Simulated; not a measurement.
# Single-point calculation of TlSn

- system: TlSn (P4/mmm, 2 atoms in the cell)
- method: DFT, PBEsol, plane waves, PAW, Ueff = 40 eV on Sn p, no spin polarisation

The structure derives from an entry of the Crystallography Open Database. Some settings of this run were made unusual or wrong on purpose.

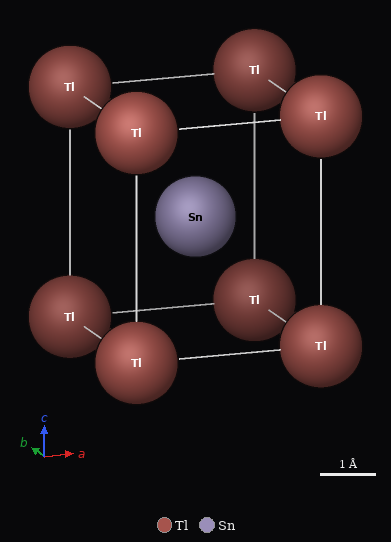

The input geometry (spheres-only view of the cell of the calculation, seen slightly off an axis). An atom can appear more than once, as a periodic image.

The input:
```yaml
crystal:
  lattice:
    - [3.6147290223, 0.0, 0.0]
    - [0.0, 3.6147290223, 0.0]
    - [0.0, 0.0, 4.3749989796]
  atoms:
    - { symbol: Tl, position: [0.0, 0.0, 0.0] }
    - { symbol: Sn, position: [0.5, 0.5, 0.5] }
basis:
  ecutwfc: 420
  ecutrho_ratio: 4
kpoints:
  mp_grid: { grid: [10, 10, 8] }
hamiltonian:
  xc: pbesol
  hubbard: { sites: [{ species: Sn, l: p, u_eff: 40.0 }] }
scf:
  occupations: { method: gaussian, width: 0.05 }
  max_iter: 75
output:
  forces: true
  stress: true
```

Run as:
```bash
dft run input.yaml --threads 4 --pin off --max-ram 9216MiB --backend cpu --events-out ev --progress --plain --runs-dir out
```

The program's output:
```
Tl: projections on atomic orbitals take those of the free atom [Xe 4f14] 5d10 6s2 6p1, of charge +0.00 (hamiltonian.pseudopotentials.projection_atoms); the dataset's partial waves leave at most 3.0e-5 of an orbital's norm unspanned inside its sphere
Sn: projections on atomic orbitals take those of the free atom [Kr] 4d10 5s2 5p2, of charge +0.00 (hamiltonian.pseudopotentials.projection_atoms); the dataset's partial waves leave at most 5.0e-6 of an orbital's norm unspanned inside its sphere
Engine: dft, aarch64-unknown-linux-gnu
Pseudopotentials: kind: paw
Pseudopotential: Tl, paw, valence charge 13, recommended cutoff 420 eV (normal), Tl.paw
Pseudopotential: Sn, paw, valence charge 14, recommended cutoff 420 eV (normal), Sn.paw
Functional definition: PBEsol
  exchange = pbesol_x
  correlation = pbesol_c
Crystal: 2 atoms, lattice volume = 57.165 Å³
Basis set: ecut = 420 eV, 1103 PW (Γ), exchange–correlation on 50×50×60 points (8 copies of the dense FFT grid, shifted against one another)
Bands: 18, of which v1, the nominal top of the filled ones, is band 14 counted from 1 (13 counted from 0)
Symmetry: 16 space group operations
Space group: P4/mmm (ITA 123), of the structure as read, at distance tolerance 3.9e-5 Å
k-points: 105 of 800
Non-local potential: Tl, projectors of the file, l = 0: 2, l = 1: 2, l = 2: 2, l = 3: 1
Non-local potential: Sn, projectors of the file, l = 0: 2, l = 1: 2, l = 2: 2, l = 3: 2
PAW form: soft (Blöchl's): semilocal exchange-correlation on the pseudo side does not see the compensation charge
PAW frozen core: Tl, regenerated for the run's functional, and the local potential with it (the file was generated under x = pbe(κ = 0.804, μ = 0.2195149727645171), c = pbe(β = 0.06672455060314922))
PAW frozen core: Sn, regenerated for the run's functional, and the local potential with it (the file was generated under x = pbe(κ = 0.804, μ = 0.2195149727645171), c = pbe(β = 0.06672455060314922))
PAW one-centre angular grid: Tl, 590 points (default); XC on 64 Gauss nodes
PAW one-centre angular grid: Sn, 590 points (default); XC on 64 Gauss nodes
Initial density: superposition of atomic densities (chi_scale 0.1, normalization cell, long waves kept (reshape's long-wave potential 0.00 eV rms))
Initial wavefunctions: pseudopotential atomic-orbital guess
Functional: x = pbesol(κ = 0.804, μ = 0.12345679012345678), c = pbesol(β = 0.046)
SCF iter   1: F=—  HF=-17224.125495 eV  |F-HF|=—  |Δ(HF+E_count)|=         —  Δρ=4.67e-2  dr2=4.28e0  ethr=3.10e-3  ⟨swp⟩=6.1  Hψ=10045  notcnv=0
preconditioner: auto → Kerker (q_TF=auto, 2.408 Å⁻¹)  [metal: Δε(μ)=0.009 eV  Ē_g=19.084 eV  σ=0.050 eV  W_gap=0.10  n_scr=14 (ndim 8)  ℏωp=25.5 eV  f_vac=0.000  D(μ)=2.01/eV (n_scr^D=18)]
SCF iter   2: F=—  HF=-17228.563650 eV  |F-HF|=—  |Δ(HF+E_count)|=    4.44e0  Δρ=4.24e-2  dr2=3.60e0  ethr=3.10e-3  ⟨swp⟩=3.1  Hψ=3536  notcnv=0  defer=53
SCF iter   3: F=—  HF=-17230.747159 eV  |F-HF|=—  |Δ(HF+E_count)|=    2.18e0  Δρ=1.84e-2  dr2=6.24e-1  ethr=3.10e-3  ⟨swp⟩=4.2  Hψ=4953  notcnv=0  defer=46
SCF iter   4: F=—  HF=-17230.442765 eV  |F-HF|=—  |Δ(HF+E_count)|=   3.04e-1  Δρ=1.48e-2  dr2=4.16e-1  ethr=2.31e-3  ⟨swp⟩=2.5  Hψ=3121  notcnv=0  defer=43
SCF iter   5: F=—  HF=-17230.514648 eV  |F-HF|=—  |Δ(HF+E_count)|=   7.19e-2  Δρ=2.75e-3  dr2=1.27e-2  ethr=1.54e-3  ⟨swp⟩=3.4  Hψ=3585  notcnv=0  defer=43
SCF iter   6: F=—  HF=-17230.532024 eV  |F-HF|=—  |Δ(HF+E_count)|=   1.74e-2  Δρ=7.28e-4  dr2=5.91e-4  ethr=4.69e-5  ⟨swp⟩=3.3  Hψ=4502  notcnv=0  defer=40
SCF iter   7: F=—  HF=-17230.532275 eV  |F-HF|=—  |Δ(HF+E_count)|=   2.51e-4  Δρ=2.75e-4  dr2=7.86e-5  ethr=2.19e-6  ⟨swp⟩=3.0  Hψ=3132  notcnv=0  defer=40
SCF iter   8: F=—  HF=-17230.532268 eV  |F-HF|=—  |Δ(HF+E_count)|=   6.54e-6  Δρ=1.02e-4  dr2=1.76e-5  ethr=2.91e-7  ⟨swp⟩=2.4  Hψ=2801  notcnv=0  defer=40
SCF iter   9: F=—  HF=-17230.532277 eV  |F-HF|=—  |Δ(HF+E_count)|=   8.64e-6  Δρ=2.89e-5  dr2=1.11e-6  ethr=6.53e-8  ⟨swp⟩=3.0  Hψ=3010  notcnv=0  defer=40
SCF iter  10: F=-17230.532278 eV  HF=-17230.532278 eV  |F-HF|=2.23e-9  |Δ(HF+E_count)|=   7.22e-7  Δρ=6.67e-6  dr2=5.24e-8  ethr=3.70e-10  ⟨swp⟩=4.7  Hψ=9550  notcnv=0
SCF 1 converged in 10 iterations: F = -17230.532278 eV  dr2 = 5.24e-8
  greatest PAW one-centre occupation: 0.994 electrons in one spin orbital (limit 2), on the Sn atom at site 1 (counted from 0), in its partial waves of l = 2
```

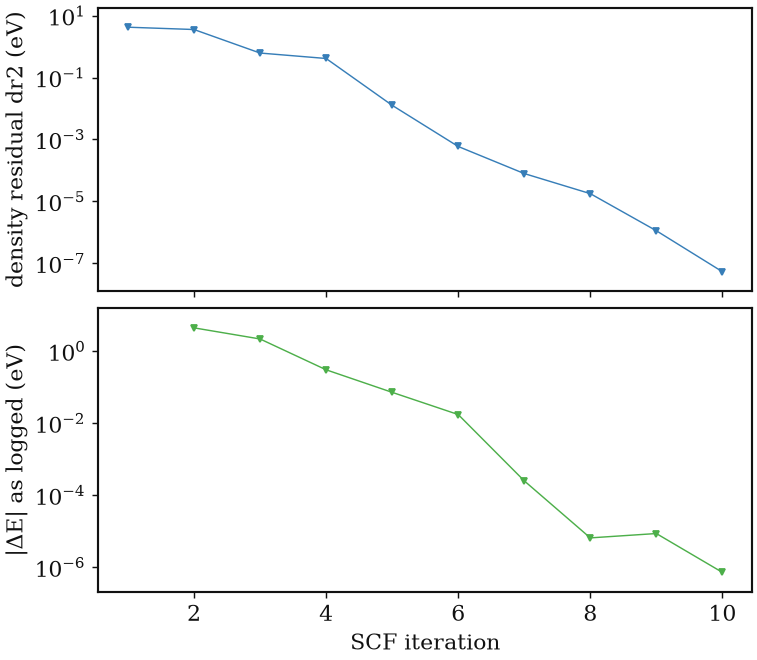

Convergence of the self-consistent field: density residual dr2 and size of the energy change against the SCF iteration. The residual falls at every step.

```
SCF converged after 10 iterations
Free energy (F): -17230.532278 eV
Harris-Foulkes:  -17230.532278 eV  (|F-HF|=2.23e-9)
Internal energy: -17230.531184 eV  (E = F + TS)
E sigma→0 (E₀):  -17230.531731 eV
Entropy (-TS):   -0.001093 eV (-0.547 meV/atom)
Fermi energy:    13.526443 eV
--- Per-component energies (eV) ---
  E_band       = -71.205348
  E_kinetic    = 527.062865
  E_local      = -1732.203299  (includes V_loc(G=0)·N_el)
  E_nonlocal   = 287.429191
  E_hartree    = 851.178988
  E_xc         = -611.836838
  E_vxc        = -243.260743  (∫ρ·V_xc dr)
  E_hubbard    = 3.028981  (on-site DFT+U / exact-exchange correction)
  E_vhub       = 2.947769  (the Hubbard potential's part of the band-sum identity)
  E_paw        = -14074.832403  (= ΣΔE_a)
  E_vpaw       = -615.534268  (= ΣTr[D̂ρ^β])
  E_aug_tail   = 0.000033  (compensation charges beyond the density's cutoff)
  E_ewald      = -2480.681807
  E_core_change = 0.323105  (= ΣΔE_core)
  E_smearing   = -0.001093  (= −TS)
  E_closure    = -0.000000  (closes the sum)
  Σ components = -17230.532278   (vs F -17230.532278, Δ=0.00e0)
--- Forces (eV/Å), atoms counted from 1 ---
  atom   1  Tl    -0.00000000    -0.00000000     0.00000000
  atom   2  Sn     0.00000000    -0.00000000     0.00000000
  max |Σ_I F_I| component: 3.35e-30 eV/Å
--- Stress (GPa, compression-positive) ---
       27.024627       0.000000       0.000000
        0.000000      27.024627       0.000000
        0.000000       0.000000      26.964122
  P = ⅓ Tr σ = 27.0045 GPa (270.045 kbar)
Occupation matrices written to [file]
```

What the run reported:

- outcome: converged
- space group (tolerance 0.01 Å): P4/mmm (123)
- electrons treated: 27
- free energy: −17230.5323 eV
- Fermi energy: 13.526 eV
- pressure: 27.00 GPa
- largest force (length of the vector): under 0.001 eV/Å
- hardware: 4 threads of Arm Neoverse V2, 112 GiB of memory available, shared host
- wall time: 2.7 s (CPU time 10 s)
- peak memory: 0.47 GiB

This input holds a deliberate fault: an enormous or negative U (`hamiltonian.hubbard`). Such a U drives the occupations to unphysical values. The program still converged, but the numbers can't be taken as results for the intended system.
